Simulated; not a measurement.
# NHCl (quartet): from Hartree-Fock to the top rungs at distance Cl1–H2 along a hydrogen transfer = 1.549 Å, 6-31G, part 2 of 2

Gaussian basis; 6-31G, core rule «outside noble gas», up to 6 orbitals frozen. The steps go on from the part before.

### 12 CASSCF and NEVPT4(SD), 13 electrons in 9 orbitals

Contents of in.yaml:

```yaml
crystal:
  periodic: [false, false, false]
  atoms:
    - {symbol: Cl, position_ang: [0.000000, 0.000000, -1.394333]}
    - {symbol: H, position_ang: [0.000000, 0.000000, 0.154667]}
    - {symbol: N, position_ang: [0.000000, 0.000000, 1.239667]}
basis:
  gaussian: {orbitals: 6-31G}
magnetization: {spin_polarized: false, initial_magnetization: 3}
correlation: {method: fic_nevpt4_sd, electrons: outside_noble_gas, active_space: {window: {electrons: 13, orbitals: 9}, shells: [{species: Cl, l: s, shell: 3}, {species: Cl, l: p, shell: 3}, {species: H, l: s, shell: 1}, {species: "N", l: s, shell: 2}, {species: "N", l: p, shell: 2}]}}
```

Launch:

```bash
$ dft run in.yaml --threads 1 --pin off --events-out ev --progress --plain --max-ram 3968MiB --backend cpu
```

Log, cut to the lines that bear on the results:

```text
Functional definition: HF
  name "HF"
  cite "Fock, Z. Phys. 61, 126 (1930) doi:10.1007/BF01340294"
  parent pbe
[...]
481 factors; integrals over basis functions are off by at most 6.4e-8 eV
[...]
mean field -13996.10546194 eV, -514.3473888252 hartree, gradient 3.2e-6 eV, S^2 3.750000; 7 other end points of the search recorded, 0 dependent functions left out
reference -13996.10546194 eV, -514.3473888252 hartree; 14, 11 occupied and 10, 13 virtual orbitals, 481 factors
state -13997.16598175 eV, -514.3863622093 hartree
state -13997.16598175 eV, -514.3863622093 hartree; corrected -13999.43860408 eV, -514.4698795397 hartree
Total energy: -13999.43860408 eV, -514.4698795397 hartree
Checks for a lower state left out: starts, orbital_swaps
```

It took 2 s on 1 thread of AMD EPYC 7R13, shared host; peak memory 0.35 GiB.

From the report: 320 determinants; active occupations 2.00, 2.00, 2.00, 1.99, 1.97, 1.00, 1.00, 1.00, 0.04.

### 13 CASSCF and NEVPT2, 13 electrons in 9 orbitals

Contents of in.yaml:

```yaml
crystal:
  periodic: [false, false, false]
  atoms:
    - {symbol: Cl, position_ang: [0.000000, 0.000000, -1.394333]}
    - {symbol: H, position_ang: [0.000000, 0.000000, 0.154667]}
    - {symbol: N, position_ang: [0.000000, 0.000000, 1.239667]}
basis:
  gaussian: {orbitals: 6-31G}
magnetization: {spin_polarized: false, initial_magnetization: 3}
correlation: {method: sc_nevpt2, electrons: outside_noble_gas, active_space: {window: {electrons: 13, orbitals: 9}, shells: [{species: Cl, l: s, shell: 3}, {species: Cl, l: p, shell: 3}, {species: H, l: s, shell: 1}, {species: "N", l: s, shell: 2}, {species: "N", l: p, shell: 2}]}}
```

Same command.

Log, cut to the lines that bear on the results:

```text
Functional definition: HF
  name "HF"
  cite "Fock, Z. Phys. 61, 126 (1930) doi:10.1007/BF01340294"
  parent pbe
[...]
481 factors; integrals over basis functions are off by at most 6.4e-8 eV
[...]
mean field -13996.10546194 eV, -514.3473888252 hartree, gradient 3.2e-6 eV, S^2 3.750000; 7 other end points of the search recorded, 0 dependent functions left out
reference -13996.10546194 eV, -514.3473888252 hartree; 14, 11 occupied and 10, 13 virtual orbitals, 481 factors
state -13997.16598175 eV, -514.3863622093 hartree
state -13997.16598175 eV, -514.3863622093 hartree; corrected -13998.93884283 eV, -514.4515136524 hartree
Total energy: -13998.93884283 eV, -514.4515136524 hartree
Checks for a lower state left out: starts, orbital_swaps
```

Run time: 0.84 s. Hardware: 1 thread of AMD EPYC 7R13, shared host.

From the report: 320 determinants; active occupations 2.00, 2.00, 2.00, 1.99, 1.97, 1.00, 1.00, 1.00, 0.04.

### 14 Natural occupations

Natural occupations of the CASSCF valence state about the gap (report; correlated orbitals 4 to 9): 1.994, 1.966, 1.004, 1.001, 1.001, 0.037. The count of effectively unpaired electrons, Σ n²(2 − n)², is 3.01; a single determinant of this spin has 3.

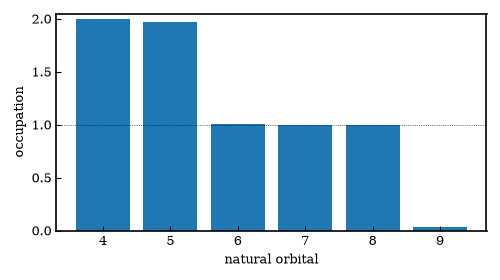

Natural occupations of the CASSCF valence state.

### 15 All levels against the top one

The yardstick is UCCSDT(Q), where the cluster series has nearly closed. Rows without a time come out of other runs: HF, MP2 and CCSD of CCSD(T), CCSDT of CCSDT(Q), CASSCF and MRCISD of the multireference runs. The times of RCCSD(T), UCCSD(T) include forces.

Differences are taken before rounding.

```csv
method,energy from the lowest RHF (kcal/mol),from UCCSDT(Q) (kcal/mol),time
RHF,0.00,+78.88,
UHF,-9.68,+69.20,
RMP2,-66.61,+12.27,
UMP2,-65.15,+13.72,
CISD,-74.45,+4.43,1.6 s
RCCSD,-77.38,+1.49,
UCCSD,-77.59,+1.29,
RCCSD(T),-78.47,+0.41,1 s
UCCSD(T),-78.54,+0.34,0.94 s
BCCD(T),-78.46,+0.41,0.84 s
RCCSDT,-78.75,+0.13,
UCCSDT,-78.79,+0.08,
RCCSDT(Q),-78.84,+0.04,4.4 s
UCCSDT(Q),-78.88,0,3.9 s
CASSCF pair,-19.24,+59.64,
NEVPT2 pair,-67.07,+11.80,0.48 s
MRCISD pair,-75.28,+3.60,
MRCISD+Q pair,-77.80,+1.08,0.96 s
CASSCF valence,-24.46,+54.42,
NEVPT2 valence,-65.34,+13.54,0.84 s
NEVPT4(SD) valence,-76.87,+2.01,2 s
MRCISD valence,-76.18,+2.70,
MRCISD+Q valence,-78.14,+0.74,2.1 s
```

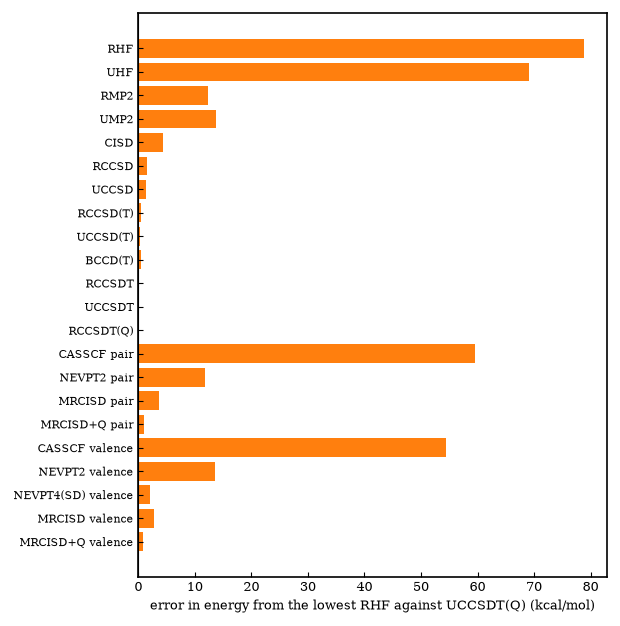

Deviations from UCCSDT(Q), method by method.

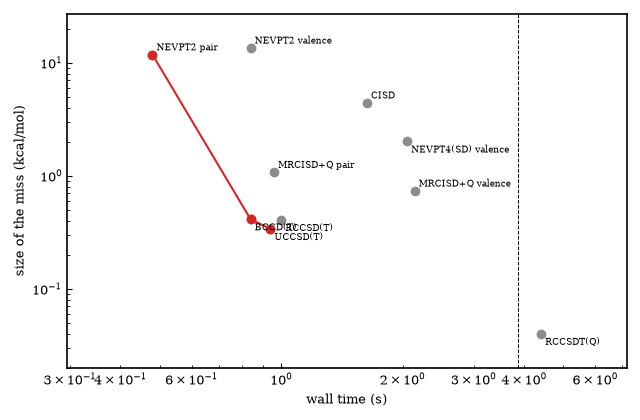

Miss against cost. Red marks the levels that no quicker level drawn beats (of those quicker than the yardstick), and the dashed line is the time of UCCSDT(Q). Times are from a shared host.

The program flags RCCSD(T), BCCD(T), RCCSDT(Q) as in doubt (see the logs), so those rows may rest on another solution; read them beside their warnings.

### 16 Summary of results

What follows sums up all 2 parts.

```
                         quantity                                                                     value
   UCCSDT(Q) below the RHF energy                                                                -3.4204 eV
              RMP2 from UCCSDT(Q)                                                           +12.27 kcal/mol
              UMP2 from UCCSDT(Q)                                                           +13.72 kcal/mol
             RCCSD from UCCSDT(Q)                                                            +1.49 kcal/mol
          RCCSD(T) from UCCSDT(Q)                                                            +0.41 kcal/mol
          UCCSD(T) from UCCSDT(Q)                                                            +0.34 kcal/mol
         RCCSDT(Q) from UCCSDT(Q)                                                            +0.04 kcal/mol
       NEVPT2 pair from UCCSDT(Q)                                                           +11.80 kcal/mol
     MRCISD+Q pair from UCCSDT(Q)                                                            +1.08 kcal/mol
    NEVPT2 valence from UCCSDT(Q)                                                           +13.54 kcal/mol
levels within 1 kcal/mol (43 meV)  RCCSD(T), UCCSD(T), BCCD(T), RCCSDT, UCCSDT, RCCSDT(Q), MRCISD+Q valence
                    T1 diagnostic                                                                     0.022
   effectively unpaired electrons                                                                      3.01
```

RCCSD(T) misses by +0.41 kcal/mol, 0.5 % of the correlation energy. One determinant dominates. Of the multireference levels listed MRCISD+Q valence comes nearest in total energy (+0.74 kcal/mol), which doesn't show that its space is the better one. These misses are within one basis, not against nature; the frozen cores of restricted and unrestricted runs differ, which can shift their rows.

UCCSD(T) reaches 0.34 kcal/mol from the reference in 0.94 s, where UCCSDT(Q) took 3.9 s; the quickest level in the cost chart, NEVPT2 pair, takes 0.48 s and misses by 11.80 kcal/mol.
